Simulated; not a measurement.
Geometry relaxation, with input and output: W₃O₈ (part 1 of 3)

- system: W₃O₈ (11 atoms in the cell)
- method: DFT PBE+U, scalar-relativistic, plane waves, PAW, Ueff = 6.2 eV on W d, spin-polarised

The structure derives from an entry of the Crystallography Open Database. Figures and captions count atoms from 1; the log counts them from 0 in places.

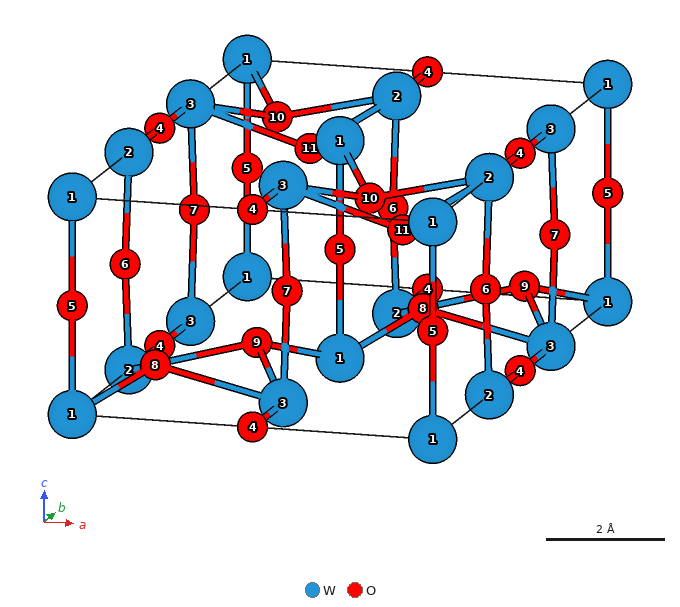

The structure as given in the input (ball-and-stick view of the cell 2 times as large as that of the calculation, set on its symmetry axes, seen slightly off an axis; atoms are numbered from 1 in the order of the input). An atom can appear more than once, as a periodic image.

**Key numbers**

- outcome: converged
- space group (tolerance 0.01 Å): C222 (21) → Cmmm (65)
- electrons treated: 90
- free energy: −35676.7146 eV
- Fermi energy: 10.720 eV
- gap on the k-point mesh: none (metallic)
- net moment of the cell: 2.00 μB
- integrated absolute moment: 3.35 μB
- pressure: 0.31 GPa
- final volume: 130.46 Å³
- largest force (length of the vector) at the end: 0.020 eV/Å
- final cell: a = 6.192 Å, b = 6.192 Å, c = 3.824 Å, α = 90.00°, β = 90.00°, γ = 117.14°
- hardware: 4 threads of Arm Neoverse V1, 24 GiB of memory available, shared host
- wall time: 2.6 min (CPU time 10 min)
- peak memory: 0.83 GiB

**Notes**

The electronic state found may not be the lowest one. Spin–orbit coupling is left out, which matters for W.

**The input**
```yaml
crystal:
  lattice:
    - [3.193, -5.215, 0.0]
    - [3.193, 5.215, 0.0]
    - [0.0, 0.0, 3.798]
  atoms:
    - { symbol: W, position: [0.0, 0.0, 0.0], spin: 0.48 }
    - { symbol: W, position: [0.676, 0.324, 0.0], spin: 0.36 }
    - { symbol: W, position: [0.324, 0.676, 0.0], spin: 0.36 }
    - { symbol: O, position: [0.5, 0.5, 0.0] }
    - { symbol: O, position: [0.0, 0.0, 0.5] }
    - { symbol: O, position: [0.698, 0.302, 0.5], spin: -0.17 }
    - { symbol: O, position: [0.302, 0.698, 0.5], spin: -0.17 }
    - { symbol: O, position: [0.005, 0.309, 0.15] }
    - { symbol: O, position: [0.995, 0.691, 0.15] }
    - { symbol: O, position: [0.309, 0.005, 0.85] }
    - { symbol: O, position: [0.691, 0.995, 0.85] }
basis:
  ecutwfc: 420
kpoints:
  mp_grid: { grid: [4, 4, 6] }
hamiltonian:
  xc: pbe
  hubbard: { sites: [{ species: W, l: d, u_eff: 6.2 }] }
scf:
  occupations: { method: gaussian, width: 0.1 }
output:
  forces: true
  stress: true
  eigenvalues: true
  populations: true
magnetization:
  spin_polarized: true
relax:
  adjacent_minimum: "off"
  f_tol: 0.05
  max_steps: 80
  cell: { stress_tol: 0.5 }
```

Launched with:
```bash
dft run input.yaml --threads 4 --pin off --max-ram 10240MiB --backend cpu --events-out ev --progress --plain --runs-dir out
```

**Log**
```
W: projections on atomic orbitals take those of the free atom [Kr 4d10 4f14] 5s2 5p6 5d4 6s2, of charge +0.00 (hamiltonian.pseudopotentials.projection_atoms); the dataset's partial waves leave at most 6.5e-5 of an orbital's norm unspanned inside its sphere
O: projections on atomic orbitals take those of the free atom [He] 2s2 2p4, of charge +0.00 (hamiltonian.pseudopotentials.projection_atoms); the dataset's partial waves leave at most 1.9e-8 of an orbital's norm unspanned inside its sphere
Engine: dft, aarch64-unknown-linux-gnu
Pseudopotentials: kind: paw
Pseudopotential: W, paw, valence charge 14, recommended cutoff 420 eV (normal), W.paw
Pseudopotential: O, paw, valence charge 6, recommended cutoff 420 eV (normal), O.paw
Functional definition: PBE
  parameter kappa = 0.804
  parameter beta = 0.06672455060314922
  exchange = pbe_x(kappa = kappa, mu = beta*pi^2/3)
  correlation = pbe_c(beta = beta)
Crystal: 11 atoms, lattice volume = 126.485 Å³
Basis set: ecut = 420 eV, 2487 PW (Γ), exchange–correlation on 90×90×54 points (8 copies of the dense FFT grid, shifted against one another)
Bands: 57, of which v1, the nominal top of the filled ones, is band 45 counted from 1 (44 counted from 0)
Symmetry: 4 space group operations
Space group: C222 (ITA 21), of the structure as read, at distance tolerance 5.0e-5 Å
Magnetic group: BNS 21.38 (UNI 136), of the structure as read, at distance tolerance 5.0e-5 Å
k-points: 28 of 96 (time reversal used)
Non-local potential: W, projectors of the file, l = 0: 3, l = 1: 2, l = 2: 2, l = 3: 1
Non-local potential: O, projectors of the file, l = 0: 2, l = 1: 2, l = 2: 1
PAW form: soft (Blöchl's): semilocal exchange-correlation on the pseudo side does not see the compensation charge
PAW one-centre angular grid: W, 590 points (default); XC on 64 Gauss nodes
PAW one-centre angular grid: O, 110 points (default); XC on 64 Gauss nodes
Initial density: superposition of atomic densities (chi_scale 0.1, normalization cell, long waves kept (reshape's long-wave potential 0.01 eV rms))
Starting moments: Σ|m| = 1.54 μB on 5 of 11 sites
Initial wavefunctions: pseudopotential atomic-orbital guess
Functional: x = pbe(κ = 0.804, μ = 0.2195149727645171), c = pbe(β = 0.06672455060314922)
SCF iter   1: F=—  HF=-35678.884155 eV  |F-HF|=—  |Δ(HF+E_count)|=         —  Δρ=8.61e-2 (↑8.37e-2 ↓8.61e-2)  dr2=4.14e1  dr2_m=9.80e-2  M=1.478 μB ∫|m|=1.765 μB  β_m=0.30  ethr=3.10e-3  ⟨swp⟩=5.8  Hψ=12369  notcnv=0
preconditioner: auto → Kerker (q_TF=auto, 2.578 Å⁻¹)  [metal: Δε(μ)=0.002 eV  Ē_g=12.969 eV  σ=0.100 eV  W_gap=0.01  n_scr=36 (ndim 8)  ℏωp=26.8 eV  f_vac=0.021  D(μ)=4.66/eV (n_scr^D=36)]
spin=Collinear: Kerker preconditioning applied to the charge; magnetization (m = ρ↑ − ρ↓) channel mixes plain (no charge-response kernel on spin).
SCF iter   2: F=—  HF=-35671.846989 eV  |F-HF|=—  |Δ(HF+E_count)|=    7.04e0  Δρ=4.51e-2 (↑3.98e-2 ↓4.51e-2)  dr2=1.06e1  dr2_m=1.37e-1  M=1.784 μB ∫|m|=2.171 μB  β_m=0.30  ethr=3.10e-3  ⟨swp⟩=3.0  Hψ=6263  notcnv=0  defer=267
SCF iter   3: F=—  HF=-35670.231723 eV  |F-HF|=—  |Δ(HF+E_count)|=    1.62e0  Δρ=2.59e-2 (↑2.59e-2 ↓2.38e-2)  dr2=9.98e-1  dr2_m=1.52e-1  M=1.984 μB ∫|m|=2.555 μB  β_m=0.30  ethr=3.10e-3  ⟨swp⟩=3.1  Hψ=5804  notcnv=0  defer=288
SCF iter   4: F=—  HF=-35670.628945 eV  |F-HF|=—  |Δ(HF+E_count)|=   3.97e-1  Δρ=1.77e-2 (↑1.49e-2 ↓1.77e-2)  dr2=1.21e0  dr2_m=1.08e-1  M=2.000 μB ∫|m|=2.626 μB  β_m=1.00  ethr=1.11e-3  ⟨swp⟩=2.2  Hψ=5748  notcnv=0  defer=318
SCF iter   5: F=—  HF=-35670.805819 eV  |F-HF|=—  |Δ(HF+E_count)|=   1.77e-1  Δρ=5.31e-3 (↑5.31e-3 ↓4.30e-3)  dr2=1.10e-1  dr2_m=1.14e-2  M=2.000 μB ∫|m|=2.893 μB  β_m=1.00  ethr=1.11e-3  ⟨swp⟩=2.8  Hψ=4787  notcnv=0  defer=325
SCF iter   6: F=—  HF=-35670.983770 eV  |F-HF|=—  |Δ(HF+E_count)|=   1.78e-1  Δρ=3.84e-3 (↑3.84e-3 ↓2.09e-3)  dr2=5.97e-2  dr2_m=2.80e-3  M=2.000 μB ∫|m|=3.005 μB  β_m=0.30  ethr=1.22e-4  ⟨swp⟩=2.6  Hψ=5753  notcnv=0  defer=313
Mixer restart at iter 6: flushing history
spin-set hold released at iteration 6 (site moments contracting): the magnetisation degrees of freedom join the quasi-Newton model from the next iteration; the mixer history was flushed
SCF iter   7: F=—  HF=-35671.089213 eV  |F-HF|=—  |Δ(HF+E_count)|=   1.05e-1  Δρ=3.20e-3 (↑3.20e-3 ↓1.85e-3)  dr2=3.93e-2  dr2_m=3.55e-3  M=2.000 μB ∫|m|=3.041 μB  β_m=0.65  ethr=6.64e-5  ⟨swp⟩=1.9  Hψ=3358  notcnv=0  defer=308
SCF iter   8: F=—  HF=-35671.246864 eV  |F-HF|=—  |Δ(HF+E_count)|=   1.58e-1  Δρ=2.91e-3 (↑2.91e-3 ↓1.43e-3)  dr2=1.76e-2  dr2_m=2.52e-3  M=2.000 μB ∫|m|=3.174 μB  β_m=0.66  ethr=4.36e-5  ⟨swp⟩=2.5  Hψ=4839  notcnv=0  defer=300
Mixer restart at iter 8: flushing history
SCF iter   9: F=—  HF=-35669.257561 eV  |F-HF|=—  |Δ(HF+E_count)|=         —  Δρ=2.28e-3 (↑2.28e-3 ↓1.36e-3)  dr2=5.69e-3  dr2_m=2.79e-3  M=2.000 μB ∫|m|=3.289 μB  β_m=1.00  ethr=1.95e-5  ⟨swp⟩=3.3  Hψ=6609  notcnv=0  defer=262
Mixer restart at iter 9: flushing history
SCF iter  10: F=—  HF=-35671.246867 eV  |F-HF|=—  |Δ(HF+E_count)|=         —  Δρ=1.56e-3 (↑1.56e-3 ↓1.01e-3)  dr2=6.97e-3  dr2_m=7.89e-4  M=2.000 μB ∫|m|=3.264 μB  β_m=0.66  ethr=5.56e-5  ⟨swp⟩=2.6  Hψ=5622  notcnv=0  defer=252
Mixer restart at iter 10: flushing history
SCF iter  11: F=—  HF=-35671.250592 eV  |F-HF|=—  |Δ(HF+E_count)|=   3.73e-3  Δρ=8.66e-4 (↑8.66e-4 ↓5.82e-4)  dr2=2.31e-3  dr2_m=2.75e-4  M=2.000 μB ∫|m|=3.261 μB  β_m=0.78  ethr=7.75e-6  ⟨swp⟩=2.0  Hψ=4801  notcnv=0  defer=251
SCF iter  12: F=—  HF=-35671.251655 eV  |F-HF|=—  |Δ(HF+E_count)|=   1.06e-3  Δρ=4.82e-4 (↑4.82e-4 ↓3.65e-4)  dr2=1.30e-3  dr2_m=8.14e-5  M=2.000 μB ∫|m|=3.256 μB  β_m=0.89  ethr=2.57e-6  ⟨swp⟩=2.0  Hψ=4543  notcnv=0  defer=251
SCF iter  13: F=—  HF=-35671.251882 eV  |F-HF|=—  |Δ(HF+E_count)|=   2.26e-4  Δρ=1.64e-4 (↑1.64e-4 ↓1.59e-4)  dr2=2.65e-4  dr2_m=6.64e-6  M=2.000 μB ∫|m|=3.253 μB  β_m=0.95  ethr=1.44e-6  ⟨swp⟩=2.0  Hψ=4410  notcnv=0  defer=251
SCF iter  14: F=—  HF=-35671.251945 eV  |F-HF|=—  |Δ(HF+E_count)|=   6.34e-5  Δρ=1.56e-4 (↑1.56e-4 ↓1.39e-4)  dr2=1.55e-4  dr2_m=5.50e-7  M=2.000 μB ∫|m|=3.253 μB  β_m=0.85  ethr=2.95e-7  ⟨swp⟩=2.0  Hψ=4777  notcnv=0  defer=251
SCF iter  15: F=—  HF=-35671.251937 eV  |F-HF|=—  |Δ(HF+E_count)|=   7.89e-6  Δρ=5.07e-5 (↑5.07e-5 ↓4.93e-5)  dr2=1.98e-5  dr2_m=6.69e-7  M=2.000 μB ∫|m|=3.253 μB  β_m=0.93  ethr=1.73e-7  ⟨swp⟩=2.0  Hψ=4677  notcnv=0  defer=251
SCF iter  16: F=—  HF=-35671.251942 eV  |F-HF|=—  |Δ(HF+E_count)|=   5.16e-6  Δρ=2.18e-5 (↑2.18e-5 ↓1.47e-5)  dr2=1.90e-6  dr2_m=1.51e-7  M=2.000 μB ∫|m|=3.253 μB  β_m=0.96  ethr=2.20e-8  ⟨swp⟩=2.0  Hψ=4833  notcnv=0  defer=251
SCF iter  17: F=—  HF=-35671.251943 eV  |F-HF|=—  |Δ(HF+E_count)|=         —  Δρ=1.30e-5 (↑7.22e-6 ↓1.30e-5)  dr2=4.12e-7  dr2_m=3.15e-8  M=2.000 μB ∫|m|=3.254 μB  β_m=1.00  ethr=2.11e-9  ⟨swp⟩=2.0  Hψ=4604  notcnv=0  defer=251
Mixer restart at iter 17: flushing history
SCF iter  18: F=—  HF=-35670.544674 eV  |F-HF|=—  |Δ(HF+E_count)|=         —  Δρ=1.97e-2 (↑1.97e-2 ↓1.39e-3)  dr2=7.17e-1  dr2_m=1.17e-1  M=2.000 μB ∫|m|=3.274 μB  ethr=5.56e-5  ⟨swp⟩=2.8  Hψ=5961  notcnv=0  defer=253
Mixer restart at iter 18: flushing history
SCF iter  19: F=—  HF=-35671.251943 eV  |F-HF|=—  |Δ(HF+E_count)|=         —  Δρ=1.55e-5 (↑1.07e-5 ↓1.55e-5)  dr2=7.31e-7  dr2_m=1.64e-8  M=2.000 μB ∫|m|=3.254 μB  β_m=0.96  ethr=4.58e-10  ⟨swp⟩=3.8  Hψ=8785  notcnv=0  defer=148
SCF iter  20: F=—  HF=-35671.251943 eV  |F-HF|=—  |Δ(HF+E_count)|=   1.56e-7  Δρ=1.66e-5 (↑1.66e-5 ↓1.13e-5)  dr2=8.41e-7  dr2_m=1.28e-8  M=2.000 μB ∫|m|=3.254 μB  β_m=0.75  ethr=4.58e-10  ⟨swp⟩=2.0  Hψ=5511  notcnv=0  defer=148
SCF iter  21: F=—  HF=-35671.251943 eV  |F-HF|=—  |Δ(HF+E_count)|=         —  Δρ=3.80e-6 (↑3.20e-6 ↓3.80e-6)  dr2=7.64e-8  dr2_m=7.50e-9  M=2.000 μB ∫|m|=3.254 μB  β_m=1.00  ethr=4.58e-10  ⟨swp⟩=2.0  Hψ=4707  notcnv=0  defer=148
Mixer restart at iter 21: flushing history
SCF iter  22: F=—  HF=-35670.654037 eV  |F-HF|=—  |Δ(HF+E_count)|=         —  Δρ=1.28e-2 (↑1.28e-2 ↓1.57e-6)  dr2=1.17e-1  dr2_m=4.77e-2  M=2.000 μB ∫|m|=3.442 μB  ethr=5.56e-5  ⟨swp⟩=2.0  Hψ=4598  notcnv=0  defer=170
Mixer restart at iter 22: flushing history
SCF iter  23: F=—  HF=-35671.251943 eV  |F-HF|=—  |Δ(HF+E_count)|=         —  Δρ=3.56e-6 (↑2.89e-6 ↓3.56e-6)  dr2=7.34e-8  dr2_m=4.90e-9  M=2.000 μB ∫|m|=3.254 μB  β_m=0.75  ethr=8.49e-11  ⟨swp⟩=3.0  Hψ=5853  notcnv=0  defer=148
SCF iter  24: F=—  HF=-35671.251943 eV  |F-HF|=—  |Δ(HF+E_count)|=   2.60e-8  Δρ=2.50e-6 (↑2.50e-6 ↓1.90e-6)  dr2=4.24e-8  dr2_m=2.32e-9  M=2.000 μB ∫|m|=3.254 μB  β_m=0.88  ethr=8.15e-11  ⟨swp⟩=1.0  Hψ=3696  notcnv=0  defer=148
SCF iter  25: F=-35671.251943 eV  HF=-35671.251943 eV  |F-HF|=1.94e-8  |Δ(HF+E_count)|=   2.57e-8  Δρ=2.53e-6 (↑2.53e-6 ↓2.44e-6)  dr2=2.88e-8  dr2_m=1.08e-10  M=2.000 μB ∫|m|=3.254 μB  ethr=4.71e-11  ⟨swp⟩=9.9  Hψ=14486  notcnv=0
SCF 1 converged in 25 iterations: F = -35671.251943 eV  dr2 = 2.88e-8
  greatest PAW one-centre occupation: 1.000 electrons in one spin orbital (limit 2), on the W atom at site 2 (counted from 0), in its partial waves of l = 0
relax step   1: F+E_penalty+E_count = -35671.25194327 eV  Δ(F+E_penalty+E_count) = +0.000e0 eV  max|allowed force component| = 4.931e0 eV/Å  Δτ_max = 0.0000 Å  P = +10.387 GPa  Ω = 126.485 Å³  (25 SCF iters, dr2 threshold 1.00e-7 eV, accepted)
Crystal: 11 atoms, lattice volume = 130.325 Å³
Basis set: ecut = 420 eV, 2583 PW (Γ), exchange–correlation on 90×90×54 points (8 copies of the dense FFT grid, shifted against one another)
Initial density: handed on by an earlier stage of this run
Starting moments: Σ|m| = 1.54 μB on 5 of 11 sites; this step starts from the density that it was given
Initial wavefunctions: those handed on with the density
iter 1 solved again at ethr=7.27e-4 eV; its pass at ethr=3.10e-3 eV (dr2=6.54e-1 eV) is discarded
```
